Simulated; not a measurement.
System: Pd (slab), 12 atoms in the cell.

```
Pd
1.0
     5.57448    0.00000    0.00000
    -2.78724    4.82764    0.00000
     0.00000    0.00000   30.73363
Pd
12
Direct
  0.00000 0.33333 0.60220
  0.50145 0.33346 0.59834
  0.99987 0.83466 0.59834
  0.49867 0.83188 0.59834
  0.83172 0.50103 0.67511
  0.33598 0.50162 0.67511
  0.83230 0.99735 0.67511
  0.33333 0.00000 0.67399
  0.66667 0.66667 0.75012
  0.16638 0.66670 0.74951
  0.66663 0.16635 0.74951
  0.16699 0.16695 0.74951
```

Level of theory: DFT PBE, scalar-relativistic, plane waves, PAW, no spin polarisation, 9×9×1 k mesh, 420 eV cutoff, Gaussian smearing of 0.1 eV.

What does the potential across the slab give for the work function?

The work function is 5.24 eV, the same on both faces. The two vacuum levels agree, so the slab has no net dipole along its normal. The outermost atoms are 4.7 Å apart, which leaves 26.1 Å of vacuum in a cell 30.7 Å high.

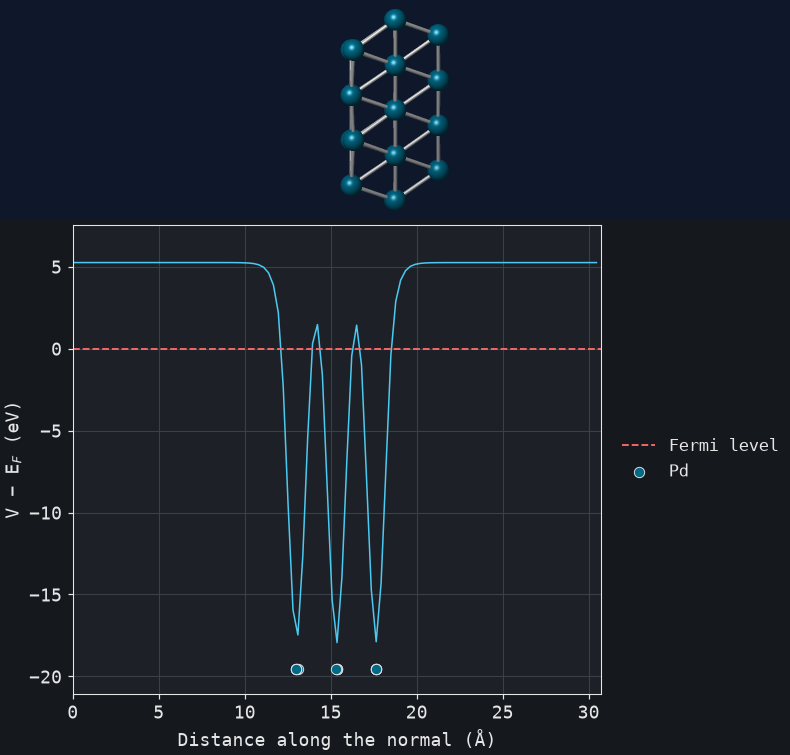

Plane-averaged electrostatic potential energy of an electron across the slab; circles at the bottom mark the heights of the atoms. The structure is drawn too.

Timing: the PBE single point behind this (12 atoms in its input) took 11 s (wall time) on 8 threads of AMD EPYC 9R45 (Zen 5), with a peak memory of 4.1 GiB. Launch command: `dft run input.yaml --threads 8 --pin off --max-ram 20480MiB --backend cpu --events-out ev --progress --plain --runs-dir out`. The host was shared, so the time is rough. The program was a development build.
